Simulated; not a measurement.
# CH5AlBF: single points with varied inputs, part 2 of 2

Gaussian basis; the settings change from run to run. Earlier steps stand in the parts before.

**9. r2SCAN50/aug-cc-pVTZ**

Set apart from the defaults: charge +1, multiplicity 2, coordinates scaled by 0.92, a point charge of 1.00 e beside it.

in.yaml reads:

```yaml
crystal:
  periodic: [false, false, false]
  atoms:
    - {symbol: C, position_ang: [0.432562, 1.138847, -0.582912]}
    - {symbol: B, position_ang: [0.303978, -0.286487, -0.442290]}
    - {symbol: F, position_ang: [0.831190, -0.982686, -1.311930]}
    - {symbol: Al, position_ang: [-0.676113, -1.239151, 1.009839]}
    - {symbol: H, position_ang: [-0.473057, 1.517892, -0.822966]}
    - {symbol: H, position_ang: [0.685369, 1.580505, 0.286132]}
    - {symbol: H, position_ang: [1.085228, 1.413501, -1.297460]}
    - {symbol: H, position_ang: [0.001851, -1.654382, 2.242171]}
    - {symbol: H, position_ang: [-2.109498, -1.530634, 0.903686]}
basis:
  gaussian: {orbitals: aug-cc-pVTZ, point_charges: [{charge: 1.00, position_ang: [4.048, 0.374, -0.314]}]}
total_charge: 1
magnetization: {spin_polarized: true, initial_magnetization: 1}
hamiltonian: {xc: {name: r2SCAN50}}
output: {forces: true}
```

The run is started by

```sh
dft run in.yaml --threads 2 --pin off --events-out ev --progress --plain --max-ram 4352MiB
```

Output:

```text
Functional definition: r2SCAN50
  name "r2SCAN50"
  cite "Bursch, Neugebauer, Ehlert & Grimme, J. Chem. Phys. 156, 134105 (2022) doi:10.1063/5.0086040"
  cite "Furness, Kaplan, Ning, Perdew & Sun, J. Phys. Chem. Lett. 11, 8208 (2020) doi:10.1021/acs.jpclett.0c02405"
  cite "Furness, Kaplan, Ning, Perdew & Sun, J. Phys. Chem. Lett. 11, 9248 (2020) doi:10.1021/acs.jpclett.0c03077"
  parent r2scan
  parameter a = 0.5
  parameter k0 = 0.174
  parameter k1 = 0.065
  parameter a1 = 4.9479
  exchange = (1 - a)*r2scan_x(k0 = k0, k1 = k1, a1 = a1) + a*exact_x
  correlation = r2scan_c
1392 factors; their error is unknown
mean field evaluation 1: about -11077.7792 eV, gradient 5.8e1 eV
mean field evaluation 2: about -11071.1725 eV, gradient 6.8e1 eV
mean field evaluation 4: about -11092.5777 eV, gradient 4.3e0 eV
mean field evaluation 8: about -11093.2973 eV, gradient 8.9e-1 eV
mean field evaluation 16: about -11093.4059 eV, gradient 2.6e-2 eV
mean field evaluation 32: about -11093.1473 eV, gradient 1.5e0 eV
mean field -11093.40591929 eV, -407.6751481534 hartree, gradient 4.7e-5 eV, S^2 0.762038; 2 other end points of the search recorded, 0 dependent functions left out
the calculation of the forces begins
reference -11093.40592951 eV, -407.6751485290 hartree; 19, 18 occupied and 284, 285 virtual orbitals, 1392 factors
Total energy: -11093.40592951 eV, -407.6751485290 hartree
Atom 0 at     0.432562     1.138847    -0.582912 Å, force    -0.337911     0.607181     1.734569 eV/Å
Atom 1 at     0.303978    -0.286487    -0.442290 Å, force     0.936771     0.411155    -2.338833 eV/Å
Atom 2 at     0.831190    -0.982686    -1.311930 Å, force     1.061448    -3.119443    -1.576009 eV/Å
Atom 3 at    -0.676113    -1.239151     1.009839 Å, force    -1.878010    -1.584062     2.461915 eV/Å
Atom 4 at    -0.473057     1.517892    -0.822966 Å, force    -3.075053     1.407632    -0.788148 eV/Å
Atom 5 at     0.685369     1.580505     0.286132 Å, force     0.639323     1.858024     2.943169 eV/Å
Atom 6 at     1.085228     1.413501    -1.297460 Å, force     2.155532     0.482308    -2.619307 eV/Å
Atom 7 at     0.001851    -1.654382     2.242171 Å, force     1.730787    -0.160172     1.220839 eV/Å
Atom 8 at    -2.109498    -1.530634     0.903686 Å, force    -1.821331     0.036633    -0.982311 eV/Å
Dipole moment:    -0.498100     0.083694     0.365958 e Å
```

It took 41 s on 2 threads of Arm Neoverse V1, shared host; peak memory 1.1 GiB.

Largest force 3.653 eV/Å, ⟨S²⟩ 0.762.

**10. B3LYP5/def2-mTZVPP**

Set apart from the defaults: unrestricted orbitals, atoms shaken by 0.15 Å, finite nuclei.

in.yaml reads:

```yaml
crystal:
  periodic: [false, false, false]
  atoms:
    - {symbol: C, position_ang: [0.449236, 1.527050, -0.685361]}
    - {symbol: B, position_ang: [0.251385, -0.554671, -0.542795]}
    - {symbol: F, position_ang: [1.015637, -1.095085, -1.406564]}
    - {symbol: Al, position_ang: [-0.405583, -1.266800, 1.007372]}
    - {symbol: H, position_ang: [-0.611134, 2.013276, -0.920231]}
    - {symbol: H, position_ang: [0.760868, 1.869319, 0.278663]}
    - {symbol: H, position_ang: [1.138784, 1.562239, -1.338598]}
    - {symbol: H, position_ang: [0.146725, -1.637167, 2.501592]}
    - {symbol: H, position_ang: [-2.316055, -1.640497, 0.833399]}
basis:
  gaussian: {orbitals: def2-mTZVPP, nuclear_model: gaussian}
magnetization: {spin_polarized: true, initial_magnetization: 0}
hamiltonian: {xc: {name: B3LYP5}}
```

Launched as before.

Output:

```text
Functional definition: B3LYP5
  name "B3LYP5"
  cite "Stephens, Devlin, Chabalowski & Frisch, J. Phys. Chem. 98, 11623 (1994) doi:10.1021/j100096a001"
  cite "Becke, Phys. Rev. A 38, 3098 (1988) doi:10.1103/PhysRevA.38.3098"
  cite "Lee, Yang & Parr, Phys. Rev. B 37, 785 (1988) doi:10.1103/PhysRevB.37.785"
  cite "Vosko, Wilk & Nusair, Can. J. Phys. 58, 1200 (1980) doi:10.1139/p80-159"
  parameter a0 = 0.2
  parameter ax = 0.72
  parameter ac = 0.81
  exchange = (1 - a0 - ax)*slater_x + ax*b88_x + a0*exact_x
  correlation = (1 - ac)*vwn5_c + ac*lyp_c
1048 factors; their error is unknown
mean field evaluation 1: about -11097.7066 eV, gradient 3.9e1 eV
mean field evaluation 2: about -11084.9467 eV, gradient 5.6e1 eV
mean field evaluation 4: about -11104.5723 eV, gradient 2.7e0 eV
mean field evaluation 8: about -11104.6058 eV, gradient 2.4e-1 eV
mean field evaluation 16: about -11104.6461 eV, gradient 5.4e-5 eV
mean field -11104.64609504 eV, -408.0882169934 hartree, gradient 5.4e-5 eV, S^2 0.000000; 0 other end points of the search recorded, 0 dependent functions left out
reference -11104.64638060 eV, -408.0882274875 hartree; 19, 19 occupied and 90, 90 virtual orbitals, 1048 factors
Total energy: -11104.64638060 eV, -408.0882274875 hartree
```

Run time: 2.8 s. Hardware: 2 threads of Arm Neoverse V1, shared host; peak memory 0.25 GiB.

⟨S²⟩ 0.000.

**11. The runs in one table**

```
               level  charge  multiplicity              geometry  functions  energy (eV)   time
B2GP-PLYP/cc-pVTZ-DK       0             1                shaken        194   -11116.368   14 s
    wPBEh/cc-pVTZ-DK       0             1               relaxed        194   -11118.791  3.7 s
       B3LYP5/STO-3G       1             2               relaxed         29   -10958.851    1 s
       SVWN5/cc-pVTZ       0             1               relaxed        194   -11046.684  1.3 s
     B2GP-PLYP/6-31G       0             1                scaled         50   -11088.926  1.2 s
        BLYP/cc-pVDZ       0             1                scaled         85   -11107.456  1.4 s
         SVWN5/6-31G      -1             2                shaken         50   -11041.966  2.1 s
r2SCAN50/aug-cc-pVTZ       1             2  scaled, point charge        303   -11093.406   41 s
  B3LYP5/def2-mTZVPP       0             1                shaken        109   -11104.646  2.8 s
```

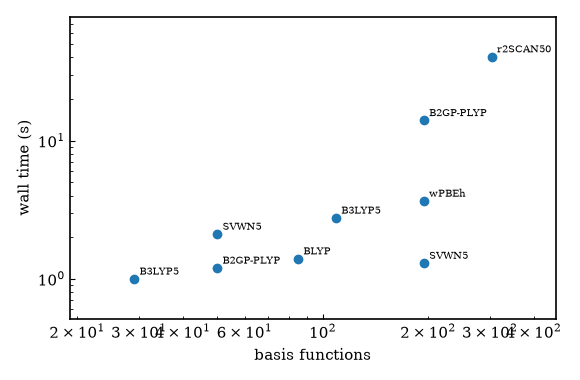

Wall time against the number of basis functions (shared host).

**12. Results**

This closing draws on all 2 parts.

```
                                         quantity                       value
                                             runs                           9
                                         quickest          B3LYP5/STO-3G, 1 s
                                          slowest  r2SCAN50/aug-cc-pVTZ, 41 s
spread of total energies, same state and geometry                     72.1 eV
```

What this shows: Run time spans a factor of 41, from B3LYP5/STO-3G to r2SCAN50/aug-cc-pVTZ. The jobs differ in tasks and options as well as level. Total energies at one charge and spin differ by 72 eV between levels, so only differences within one level mean anything. Some of these runs are scalar-relativistic and others not, which shifts the totals of all-electron atoms past neon by eV; core potentials, where a basis has them, take the core out of the total altogether. At the PBE0-D4/def2-TZVP geometry and in the same state, runs without warnings or point charges leave forces up to 0.11 eV/Å (wPBEh/cc-pVTZ-DK), against 6.8 eV/Å where the atoms were moved.
